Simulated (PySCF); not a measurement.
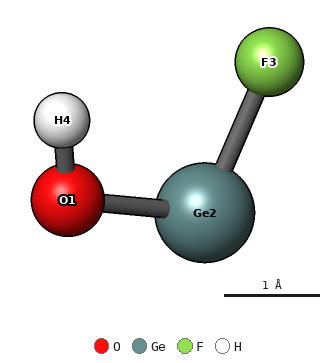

*The structure (ball-and-stick view, seen at a tilt; atoms are numbered from 1 in the order of the input). Sticks mark near contacts.*

**Single-point calculation of GeHOF**

GeHOF, computed with RPA (PBE0)/STO-3G, RKS (PySCF 2.14.0).

The geometry comes from this level: PBE0-D4/def2-TZVP.

## Input (run.py)
```python
from pyscf import gto, dft
from pyscf.gw.rpa import RPA

system = gto.Mole()
system.atom = 'geometry.xyz'
system.verbose = 4
system.charge = 0
system.max_memory = 1860
system.basis = 'sto-3g'
system.spin = 0
system.build()

mf = dft.RKS(system, xc='pbe0')
mf.conv_tol = 1e-10
mf.grids.level = 4
mf.kernel()
if not mf.converged:
    mf = mf.newton().run(mf.mo_coeff, mf.mo_occ)

rpa = RPA(mf, frozen=11)
rpa.kernel()
e_exx = mf.to_hf().energy_tot(mf.make_rdm1())
etot = e_exx + rpa.e_corr
print(f'total energy: {etot:.8f} hartree')
```

## File geometry.xyz
```
4

O     -0.819700     0.539200    -0.381100
Ge    -0.389900    -0.693000     0.815800
F      1.336900    -0.758800     0.447800
H     -0.071800     0.852400    -0.902700
```

Run on 1 thread of Arm Neoverse V2, 24 GiB of memory available, shared host.

Launch command:
```bash
OMP_NUM_THREADS=1 python run.py
```

## What the program printed
```
PySCF version 2.14.0

[INPUT] num. atoms = 4
[INPUT] num. electrons = 50
[INPUT] charge = 0
[INPUT] spin (= nelec alpha-beta = 2S) = 0
[INPUT] symmetry False subgroup None
[INPUT] Mole.unit = angstrom
[INPUT] Symbol           X                Y                Z      unit          X                Y                Z       unit  Magmom
[INPUT]  1 O     -0.819700000000   0.539200000000  -0.381100000000 AA   -1.549008504306   1.018940326365  -0.720174626072 Bohr   0.0
[INPUT]  2 Ge    -0.389900000000  -0.693000000000   0.815800000000 AA   -0.736804215968  -1.309580204324   1.541638572420 Bohr   0.0
[INPUT]  3 F      1.336900000000  -0.758800000000   0.447800000000 AA    2.526374855931  -1.433924183320   0.846219358580 Bohr   0.0
[INPUT]  4 H     -0.071800000000   0.852400000000  -0.902700000000 AA   -0.135682335744   1.610802548579  -1.705855772645 Bohr   0.0

nuclear repulsion = 190.671197344184
number of shells = 15
number of NR pGTOs = 87
number of NR cGTOs = 29
basis = sto-3g
ecp = {}

******** <class 'pyscf.dft.rks.RKS'> ********
method = RKS
initial guess = minao
damping factor = 0
level_shift factor = 0
DIIS = <class 'pyscf.scf.diis.CDIIS'>
diis_start_cycle = 1
diis_space = 8
diis_damp = 0
SCF conv_tol = 1e-10
SCF conv_tol_grad = None
SCF max_cycles = 50
direct_scf = True
direct_scf_tol = 1e-13
XC library pyscf.dft.libxc version 7.0.0
    S. Lehtola, C. Steigemann, M. J.T. Oliveira, and M. A.L. Marques.,  SoftwareX 7, 1–5 (2018)
XC functionals = pbe0
radial grids:
    Treutler-Ahlrichs [JCP 102, 346 (1995); DOI:10.1063/1.469408] (M4) radial grids

becke partition: Becke, JCP 88, 2547 (1988); DOI:10.1063/1.454033
pruning grids: <function nwchem_prune>
grids dens level: 4
symmetrized grids: False
atomic radii adjust function: <function treutler_atomic_radii_adjust>
small_rho_cutoff = 0
Set gradient conv threshold to 1e-05
Initial guess from minao.
tot grids = 102992
init E= -2223.53687948402
  HOMO = -0.532780269938467  LUMO = -0.323697180008006  gap/eV = 5.68944
cycle= 1 E= -2225.73665578653  delta_E= -2.2  |g|= 0.513  |ddm|= 2.42
  HOMO = -0.0438916858221954  LUMO = 0.111709314629113  gap/eV = 4.23412
cycle= 2 E= -2225.6609865708  delta_E= 0.0757  |g|= 0.727  |ddm|= 1.66
  HOMO = -0.0674473357715095  LUMO = 0.0887994060189772  gap/eV = 4.25169
cycle= 3 E= -2225.83701374225  delta_E= -0.176  |g|= 0.125  |ddm|= 1.09
  HOMO = -0.12807992319451  LUMO = 0.0741734867992757  gap/eV = 5.50360
cycle= 4 E= -2225.84082239425  delta_E= -0.00381  |g|= 0.0799  |ddm|=  0.3
  HOMO = -0.132346306274085  LUMO = 0.0722598265914089  gap/eV = 5.56762
cycle= 5 E= -2225.8433338312  delta_E= -0.00251  |g|= 0.00684  |ddm|= 0.124
  HOMO = -0.131652085065453  LUMO = 0.0726886396854304  gap/eV = 5.56039
cycle= 6 E= -2225.8433539107  delta_E= -2.01e-05  |g|= 0.000423  |ddm|= 0.0115
  HOMO = -0.131896034336305  LUMO = 0.0726550454238916  gap/eV = 5.56612
cycle= 7 E= -2225.84335406298  delta_E= -1.52e-07  |g|= 0.00014  |ddm|= 0.00159
  HOMO = -0.131901611386391  LUMO = 0.072642289134497  gap/eV = 5.56592
cycle= 8 E= -2225.84335408064  delta_E= -1.77e-08  |g|= 2.96e-05  |ddm|= 0.00048
  HOMO = -0.131892245309445  LUMO = 0.0726448096094857  gap/eV = 5.56574
cycle= 9 E= -2225.8433540829  delta_E= -2.26e-09  |g|= 4.59e-06  |ddm|= 0.000266
  HOMO = -0.131891542765059  LUMO = 0.0726449648059904  gap/eV = 5.56572
cycle= 10 E= -2225.84335408293  delta_E= -2.77e-11  |g|= 7.19e-07  |ddm|= 2.67e-05
  HOMO = -0.131891737420014  LUMO = 0.0726449127560325  gap/eV = 5.56573
```

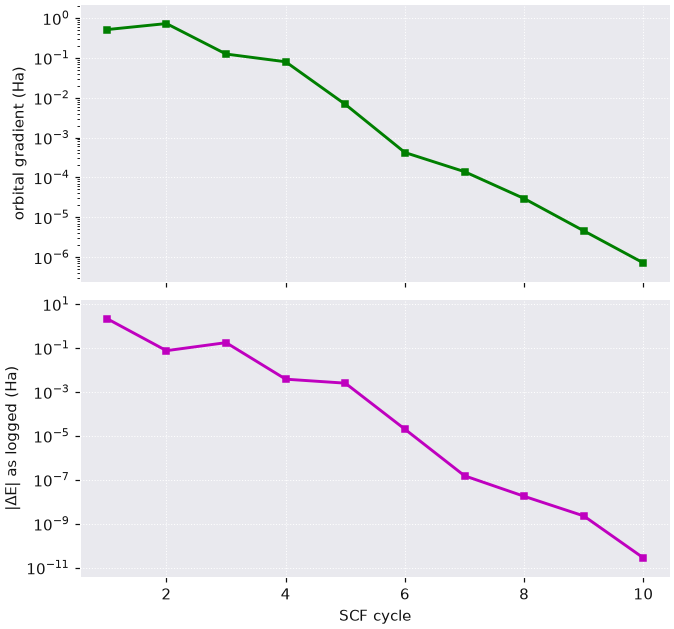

*Convergence of the self-consistent field: orbital gradient and size of the energy change against the SCF cycle.*

The residual falls almost steadily, with no more than small rises.

```
Extra cycle  E= -2225.84335408293  delta_E= -1.82e-12  |g|= 1.19e-06  |ddm|= 2.87e-06
converged SCF energy = -2225.84335408293

******** <class 'pyscf.gw.rpa.RPA'> ********
method = RPA
nocc = 14  nmo = 18
frozen orbitals = 11
mem_avail = 1727.86  mem_blk = 0.01  auxlen = 237

******** <class 'pyscf.df.df.DF'> ********
auxbasis = auxmol.basis = {'O': 'def2-svp-ri', 'Ge': 'def2-svp-ri', 'H': 'def2-svp-ri', 'F': 'def2-svp-ri'}
Lowest orbital energy difference:  2.0454e-01
E(RPA) = -2226.0500716821  E_corr = -0.199357614933244  E_hf = -2225.85071406716
total energy: -2224.36877458 hartree
```

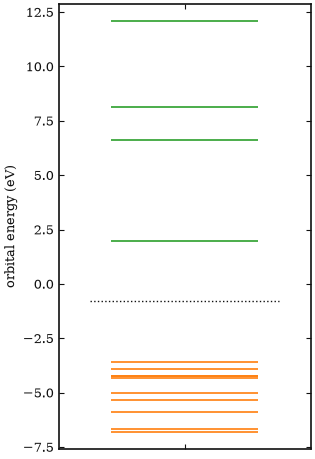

*Orbital energies near the frontier (SCF reference); the dotted line parts filled from empty levels, and levels within 0.02 eV of each other stand side by side.*

Highest filled −3.59 eV, lowest empty 1.98 eV, 5.57 eV apart.

## Results in brief

- outcome: converged
- total energy: −2224.368775 hartree
- SCF energy: −2225.843354 hartree
- correlation energy: −0.199358 hartree
- basis functions: 29
- HOMO of the SCF reference: −3.59 eV
- LUMO of the SCF reference: 1.98 eV
- wall time: 2.8 s
- peak memory: 0.22 GiB
